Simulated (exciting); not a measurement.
**AlSn: 7 runs along one coordinate**

System: AlSn (P-6m2, 2 atoms in the cell).
Method: Kohn-Sham DFT of a periodic cell, PBEsol, all-electron LAPW+lo, shipped species files, no spin polarisation (exciting sodium).

The 7 runs differ only in the geometry, by an even scaling of the cell at fixed fractional positions. The structure derives from a Materials Project entry.

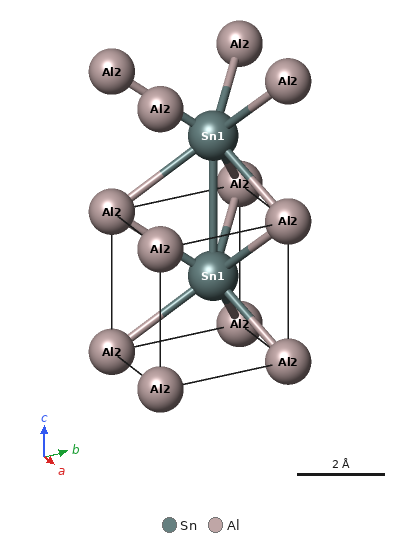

Figure 1. The structure of run 4 (ball-and-stick view of the cell of the calculation, repeated 1 × 1 × 2, seen slightly off an axis; atoms are numbered from 1 in the order of the input).

### Input of run 4
```
<input>
  <title>AlSn</title>
  <structure speciespath="./" tshift="false">
    <crystal scale="1">
      <basevect>7.933269855926 0.000000000000 0.000000000000</basevect>
      <basevect>-3.966634927869 6.870413230184 0.000000000000</basevect>
      <basevect>0.000000000000 0.000000000000 6.249035166040</basevect>
    </crystal>
    <species speciesfile="Sn.xml" rmt="2.3">
      <atom coord="0.333333333300 0.666666666700 0.500000000000"/>
    </species>
    <species speciesfile="Al.xml" rmt="2">
      <atom coord="0.000000000000 0.000000000000 0.000000000000"/>
    </species>
  </structure>
  <groundstate do="fromscratch" ngridk="7 7 8" rgkmax="7.8" gmaxvr="14" lmaxapw="10" lmaxmat="10" lmaxvr="8" xctype="GGA_PBE_SOL" stype="Fermi Dirac" swidth="0.00183747" nempty="10" ValenceRelativity="iora*" epsengy="1e-05" epspot="1e-05" maxscl="60" tforce="true" outputlevel="normal"/>
</input>
```

Command:
```bash
OMP_NUM_THREADS=1 exciting_smp
```

Run 2 has the same physical settings and fractional positions; its lattice vectors (Å) are:
```
   4.141368    0.000000    0.000000
  -2.070684    3.586529    0.000000
   0.000000    0.000000    3.262154
```

### Results, with one run withheld

```csv
run,volume per atom (Å³),"free energy per atom, from the lowest run given (meV)"
1,23.722,2.17
2,24.227,?
3,24.731,0.00
4,25.236,3.92
5,25.741,11.17
6,26.245,20.85
7,26.750,32.85
```

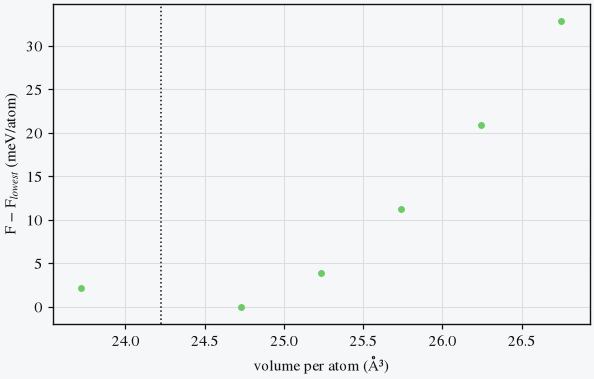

Figure 2. Free energy per atom of the runs given; the dotted line marks run 2.

What should run 2 give?

A cubic polynomial in V^(−2/3) (the Birch–Murnaghan form), fitted to the 6 runs given, misses them by at most 0.12 meV per atom. With x = V^(−2/3) − 0.11582 Å⁻², it reads F = 5.6483 − 4186.6 x + 6.5359e+05 x² + 2.3218e+06 x³ (meV per atom). At run 2 it gives −0.83 meV per atom, and the run itself gives −0.88. The fit has its minimum at 24.369 Å³ per atom, where V d²F/dV² gives 55.9 GPa. Cell shape and fractional positions are held, so this is the stiffness under even scaling; the relaxed bulk modulus wasn't computed.

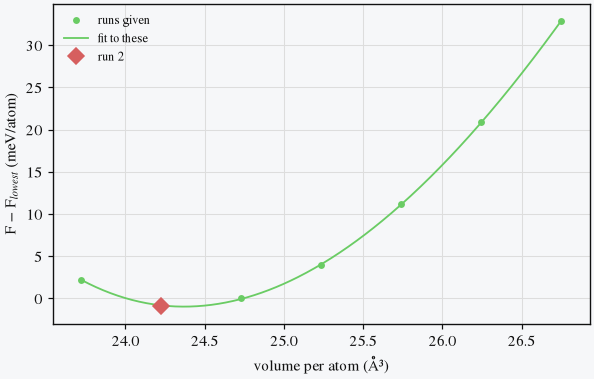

Figure 3. The fit and the withheld run.

### Some lines of the output (run 2)
```
[...]
 Fermi energy                               :         0.21913623
 DOS at Fermi energy (states/Ha/cell)       :        14.31323714
 Absolute change in total energy   (target) :  0.109087E-03  ( 0.100000E-04)
 Total energy                               :     -6418.68164791
 DOS at Fermi energy (states/Ha/cell)       :        14.31327817
 Absolute change in total energy   (target) :  0.133032E-04  ( 0.100000E-04)
 Total energy                               :     -6418.68165271
 DOS at Fermi energy (states/Ha/cell)       :        14.31327095
 Absolute change in total energy   (target) :  0.480479E-05  ( 0.100000E-04)
 Total energy                               :     -6418.68165272
 DOS at Fermi energy (states/Ha/cell)       :        14.31327084
 Absolute change in total energy   (target) :  0.424097E-08  ( 0.100000E-04)
 Total energy                               :     -6418.68165341
 DOS at Fermi energy (states/Ha/cell)       :        14.31327116
```

Wall times with 2 atoms in the input: PBEsol single point, 4.4 min; PBEsol equation of state (6 runs), 4 to 5.2 min each. They ran on one thread of Arm Neoverse N1. Each time covers all that its run computed. The hosts were shared with other jobs.
